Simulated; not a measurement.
**C2H9BOSi: a spread of methods and bases**

Aim: run C2H9BOSi under a spread of inputs, and see what each costs and gives.

Computed with an electronic-structure code, Gaussian basis. Level: the settings change from run to run.

**1. The geometry**

The structure was relaxed beforehand with PBE0-D4 in a triple-zeta def2 set.

SMILES `B[SiH](C)CO`, 14 atoms, charge 0, spin multiplicity 1.

Atoms are counted from 1 here; the program's logs count them from 0.

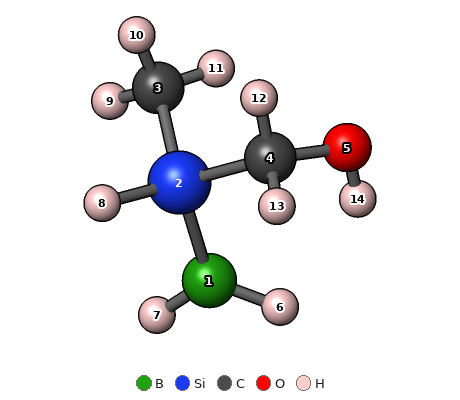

The geometry (boron green, silicon blue, carbon dark grey, oxygen red, hydrogen pink); atoms are numbered from 1 in the order of the file.

**2. PBE/STO-3G**

This run has charge -1, multiplicity 2, atoms shaken by 0.03 Å, the search for lower states set to light.

The input, in.yaml:

```yaml
crystal:
  periodic: [false, false, false]
  atoms:
    - {symbol: B, position_ang: [-1.376702, -0.238020, 1.430065]}
    - {symbol: Si, position_ang: [-0.384563, -0.480216, -0.317849]}
    - {symbol: C, position_ang: [1.205132, -1.331771, 0.024280]}
    - {symbol: C, position_ang: [-0.051358, 1.234158, -1.110342]}
    - {symbol: O, position_ang: [0.648629, 2.097714, -0.168800]}
    - {symbol: H, position_ang: [-1.417488, 0.789542, 2.066370]}
    - {symbol: H, position_ang: [-1.866277, -1.163807, 2.044432]}
    - {symbol: H, position_ang: [-1.252575, -1.347685, -1.231784]}
    - {symbol: H, position_ang: [1.004714, -2.293350, 0.590107]}
    - {symbol: H, position_ang: [1.712783, -1.585176, -0.898092]}
    - {symbol: H, position_ang: [1.853928, -0.766529, 0.601900]}
    - {symbol: H, position_ang: [0.677431, 1.097479, -1.987735]}
    - {symbol: H, position_ang: [-0.908006, 1.691016, -1.490905]}
    - {symbol: H, position_ang: [0.109640, 2.188913, 0.529693]}
basis:
  gaussian: {orbitals: STO-3G}
total_charge: -1
magnetization: {spin_polarized: true, initial_magnetization: 1}
hamiltonian: {xc: {name: PBE}}
scf: {lower_state_search: light}
```

Launch:

```sh
$ dft run in.yaml --threads 4 --pin off --events-out ev --progress --plain --max-ram 10444MiB
```

What it wrote:

```text
Functional definition: PBE
  name "PBE"
  cite "Perdew, Burke & Ernzerhof, Phys. Rev. Lett. 77, 3865 (1996) doi:10.1103/PhysRevLett.77.3865"
  parent pbe
  parameter kappa = 0.804
  parameter beta = 0.06672455060314922
  exchange = pbe_x(kappa = kappa, mu = beta*pi^2/3)
  correlation = pbe_c(beta = beta)
504 factors; integrals over basis functions are off by at most 6.2e-5 eV
mean field evaluation 1: about -12648.0383 eV, gradient 1.9e1 eV
mean field evaluation 2: about -12638.5069 eV, gradient 3.4e1 eV
mean field evaluation 4: about -12650.9650 eV, gradient 2.0e0 eV
mean field evaluation 8: about -12650.8750 eV, gradient 5.2e-2 eV
mean field -12650.87505808 eV, -464.9110833135 hartree, gradient 8.7e-5 eV, S^2 0.754183; 0 other end points of the search recorded, 0 dependent functions left out
reference -12650.87508352 eV, -464.9110842481 hartree; 25, 24 occupied and 13, 14 virtual orbitals, 504 factors
Total energy: -12650.87508352 eV, -464.9110842481 hartree
```

Wall time 0.5 s (4 threads of AMD EPYC 9B14, shared host).

⟨S²⟩ 0.754.

**3. HF/6-31G***

Options: unrestricted orbitals, atoms shaken by 0.03 Å, high accuracy, the search for lower states set to full.

The input, in.yaml:

```yaml
crystal:
  periodic: [false, false, false]
  atoms:
    - {symbol: B, position_ang: [-1.325523, -0.237281, 1.430872]}
    - {symbol: Si, position_ang: [-0.398667, -0.376654, -0.310975]}
    - {symbol: C, position_ang: [1.159768, -1.421966, 0.057200]}
    - {symbol: C, position_ang: [-0.038789, 1.196322, -1.106158]}
    - {symbol: O, position_ang: [0.718966, 2.069628, -0.211008]}
    - {symbol: H, position_ang: [-1.418147, 0.821235, 1.947424]}
    - {symbol: H, position_ang: [-1.857949, -1.156417, 2.023736]}
    - {symbol: H, position_ang: [-1.177626, -1.317303, -1.232858]}
    - {symbol: H, position_ang: [1.051548, -2.280636, 0.538773]}
    - {symbol: H, position_ang: [1.737008, -1.562659, -0.934850]}
    - {symbol: H, position_ang: [1.883427, -0.753311, 0.608765]}
    - {symbol: H, position_ang: [0.644691, 1.052567, -1.973167]}
    - {symbol: H, position_ang: [-0.974996, 1.675838, -1.532420]}
    - {symbol: H, position_ang: [0.062423, 2.145400, 0.580280]}
basis:
  gaussian: {orbitals: "6-31G*"}
magnetization: {spin_polarized: true, initial_magnetization: 0}
hamiltonian: {xc: {name: HF}}
accuracy: high
scf: {lower_state_search: full}
output: {forces: true}
```

Launched as before.

What it wrote, cut to the lines that bear on the results:

```text
Functional definition: HF
  name "HF"
  cite "Fock, Z. Phys. 61, 126 (1930) doi:10.1007/BF01340294"
  parent pbe
[...]
2327 factors; integrals over basis functions are off by at most 3.9e-9 eV
[...]
mean field -12771.76617632 eV, -469.3537499656 hartree, gradient 4.7e-8 eV, S^2 0.000000; 0 other end points of the search recorded, 0 dependent functions left out
[...]
reference -12771.76617632 eV, -469.3537499656 hartree; 24, 24 occupied and 73, 73 virtual orbitals, 2327 factors
Total energy: -12771.76617632 eV, -469.3537499656 hartree
Atom 0 at    -1.325523    -0.237281     1.430872 Å, force    -1.036454    -0.106139     0.748879 eV/Å
Atom 1 at    -0.398667    -0.376654    -0.310975 Å, force    -0.247013    -4.221241     0.117001 eV/Å
Atom 2 at     1.159768    -1.421966     0.057200 Å, force     2.990478     5.714158    -3.597767 eV/Å
[...]
Atom 4 at     0.718966     2.069628    -0.211008 Å, force    -4.019738    -0.671295     2.148350 eV/Å
Atom 5 at    -1.418147     0.821235     1.947424 Å, force    -0.029291     0.272105     0.430442 eV/Å
Atom 6 at    -1.857949    -1.156417     2.023736 Å, force     0.439545     0.395847    -0.384107 eV/Å
Atom 7 at    -1.177626    -1.317303    -1.232858 Å, force     0.071309     0.834548     0.241246 eV/Å
Atom 8 at     1.051548    -2.280636     0.538773 Å, force    -0.656667    -3.860795     2.041984 eV/Å
Atom 9 at     1.737008    -1.562659    -0.934850 Å, force    -1.181943    -0.222473     1.616195 eV/Å
Atom 10 at     1.883427    -0.753311     0.608765 Å, force    -0.829891    -0.942010    -0.202176 eV/Å
Atom 11 at     0.644691     1.052567    -1.973167 Å, force    -0.736793     0.060699     0.627739 eV/Å
Atom 12 at    -0.974996     1.675838    -1.532420 Å, force     1.294241    -0.239337     0.723540 eV/Å
Atom 13 at     0.062423     2.145400     0.580280 Å, force     2.752023     0.317070    -2.425129 eV/Å
Dipole moment:    -0.267975    -0.061983     0.049446 e Å
```

Wall time 1.9 s (4 threads of AMD EPYC 9B14, shared host).

Largest force 7.385 eV/Å, dipole 1.34 D, ⟨S²⟩ 0.000.

**4. B2GP-PLYP/cc-pVTZ**

This run has a grid of angular degree 47.

The input, in.yaml:

```yaml
crystal:
  periodic: [false, false, false]
  atoms:
    - {symbol: B, position_ang: [-1.358153, -0.216447, 1.441897]}
    - {symbol: Si, position_ang: [-0.398669, -0.471132, -0.310539]}
    - {symbol: C, position_ang: [1.223012, -1.363867, 0.028896]}
    - {symbol: C, position_ang: [-0.032707, 1.211805, -1.107711]}
    - {symbol: O, position_ang: [0.638102, 2.072055, -0.189754]}
    - {symbol: H, position_ang: [-1.428951, 0.841889, 2.004766]}
    - {symbol: H, position_ang: [-1.869858, -1.139592, 2.006326]}
    - {symbol: H, position_ang: [-1.240045, -1.289726, -1.238789]}
    - {symbol: H, position_ang: [1.065808, -2.301238, 0.565881]}
    - {symbol: H, position_ang: [1.727994, -1.590100, -0.913461]}
    - {symbol: H, position_ang: [1.884686, -0.729477, 0.622696]}
    - {symbol: H, position_ang: [0.643952, 1.087694, -1.958157]}
    - {symbol: H, position_ang: [-0.943300, 1.681576, -1.505439]}
    - {symbol: H, position_ang: [0.075231, 2.177460, 0.582289]}
basis:
  gaussian: {orbitals: cc-pVTZ, final_grid: {core_spheres: 20, valence_spheres: 16, degree: 47}}
hamiltonian: {xc: {name: B2GP-PLYP}}
```

Launched as before.

What it wrote, cut to the lines that bear on the results:

```text
Functional definition: B2GP-PLYP
  name "B2GP-PLYP"
  cite "Karton, Tarnopolsky, Lamère, Schatz & Martin, J. Phys. Chem. A 112, 12868 (2008) doi:10.1021/jp801805p"
  cite "Becke, Phys. Rev. A 38, 3098 (1988) doi:10.1103/PhysRevA.38.3098"
  cite "Lee, Yang & Parr, Phys. Rev. B 37, 785 (1988) doi:10.1103/PhysRevB.37.785"
[...]
1582 factors; integrals over basis functions are off by at most 1.0e-3 eV
[...]
mean field -12803.87746850 eV, -470.5338181875 hartree, gradient 3.5e-6 eV, S^2 0.000000; 0 other end points of the search recorded, 0 dependent functions left out
9 core orbitals not correlated: weight in the atoms' cores, before any rotation towards them, 1.000 or more for the frozen orbitals, at most 0.000 for the correlated occupied ones
reference -12803.87761274 eV, -470.5338234881 hartree; 15, 15 occupied and 256, 256 virtual orbitals, 1582 factors
second order -25.61124502 eV of doubles, -0.00000000 eV of singles
Total energy: -12813.09766094 eV, -470.8726540102 hartree
```

It took 6 s on 4 threads of AMD EPYC 9B14, shared host; peak memory 0.82 GiB.

**5. B97M-V/def2-TZVPD**

Changes to in.yaml since step 4:

```diff
@@ -18,3 +18,4 @@
 basis:
-  gaussian: {orbitals: cc-pVTZ, final_grid: {core_spheres: 20, valence_spheres: 16, degree: 47}}
-hamiltonian: {xc: {name: B2GP-PLYP}}
+  gaussian: {orbitals: def2-TZVPD}
+hamiltonian: {xc: {name: B97M-V}}
+output: {forces: true}
```

The command is unchanged.

What it wrote, cut to the lines that bear on the results:

```text
Functional definition: B97M-V
  name "B97M-V"
  cite "Mardirossian & Head-Gordon, J. Chem. Phys. 142, 074111 (2015) doi:10.1063/1.4907719"
  cite "Becke, J. Chem. Phys. 107, 8554 (1997) doi:10.1063/1.475007"
  cite "Vydrov & Van Voorhis, J. Chem. Phys. 133, 244103 (2010) doi:10.1063/1.3521275"
  # Of w^i u^j: cxij and so on, Table III.
[...]
  gx(w, u) = cx00 + cx01*u + cx02*u^2 + (cx10 + cx11*u)*w
  gss(w, u) = css00 + css02*u^2 + css10*w + (css32*w^3 + css42*w^4)*u^2
  gos(w, u) = cos00 + cos01*u + cos03*u^3 + cos10*w + cos32*w^3*u^2
[...]
      + integral(e_c_pw_mod_opposite_spin*gos(b97_w_opposite, b97_u_opposite)) + vv10(b, c)
1431 factors; their error is unknown
[...]
mean field -12820.46150773 eV, -471.1432703880 hartree, gradient 7.4e-5 eV, S^2 0.000000; 0 other end points of the search recorded, 0 dependent functions left out
[...]
Atom 4 at     0.638102     2.072055    -0.189754 Å, force     0.097357     0.107000     0.112334 eV/Å
Atom 5 at    -1.428951     0.841889     2.004766 Å, force    -0.001878    -0.051137    -0.013196 eV/Å
Atom 6 at    -1.869858    -1.139592     2.006326 Å, force     0.024461     0.066036    -0.012105 eV/Å
Atom 7 at    -1.240045    -1.289726    -1.238789 Å, force    -0.007241    -0.011718    -0.014559 eV/Å
Atom 8 at     1.065808    -2.301238     0.565881 Å, force     0.050856     0.146375    -0.083599 eV/Å
Atom 9 at     1.727994    -1.590100    -0.913461 Å, force    -0.060070     0.027504     0.144929 eV/Å
Atom 10 at     1.884686    -0.729477     0.622696 Å, force    -0.085489    -0.111277    -0.085399 eV/Å
Atom 11 at     0.643952     1.087694    -1.958157 Å, force    -0.093940     0.059456     0.130063 eV/Å
Atom 12 at    -0.943300     1.681576    -1.505439 Å, force     0.136183    -0.046855     0.032198 eV/Å
Atom 13 at     0.075231     2.177460     0.582289 Å, force     0.004857    -0.010606    -0.029894 eV/Å
Dipole moment:    -0.114250    -0.129279     0.059286 e Å
```

Wall time 8.5 s (4 threads of AMD EPYC 9B14, shared host).

Largest force 0.330 eV/Å, dipole 0.88 D.

**6. wB97X/def2-TZVPP**

This run has high accuracy.

Changes to in.yaml since step 5:

```diff
@@ -18,4 +18,4 @@
 basis:
-  gaussian: {orbitals: def2-TZVPD}
-hamiltonian: {xc: {name: B97M-V}}
-output: {forces: true}
+  gaussian: {orbitals: def2-TZVPP}
+hamiltonian: {xc: {name: wB97X}}
+accuracy: high
```

The command is unchanged.

What it wrote, cut to the lines that bear on the results:

```text
Functional definition: wB97X
  name "wB97X"
  cite "Chai & Head-Gordon, J. Chem. Phys. 128, 084106 (2008) doi:10.1063/1.2834918"
  cite "Becke, J. Chem. Phys. 107, 8554 (1997) doi:10.1063/1.475007"
[...]
  # The coefficients of nought are those of the uniform gas.
[...]
      + exact_x_lr(omega)
[...]
      + integral(e_c_pw_opposite_spin*poly(b97_u_opposite, 1, cos1, cos2, cos3, cos4))
5254 factors; integrals over basis functions are off by at most 4.0e-8 eV
605 factors; integrals over basis functions are off by at most 2.5e-9 eV
[...]
mean field -12821.61304444 eV, -471.1855885816 hartree, gradient 6.5e-8 eV, S^2 0.000000; 0 other end points of the search recorded, 0 dependent functions left out
reference -12821.61304021 eV, -471.1855884264 hartree; 24, 24 occupied and 268, 268 virtual orbitals, 5254 factors
Total energy: -12821.61304021 eV, -471.1855884264 hartree
```

It took 27 s on 4 threads of AMD EPYC 9B14, shared host; peak memory 3.3 GiB.

(Continued in part 2 of 2.)
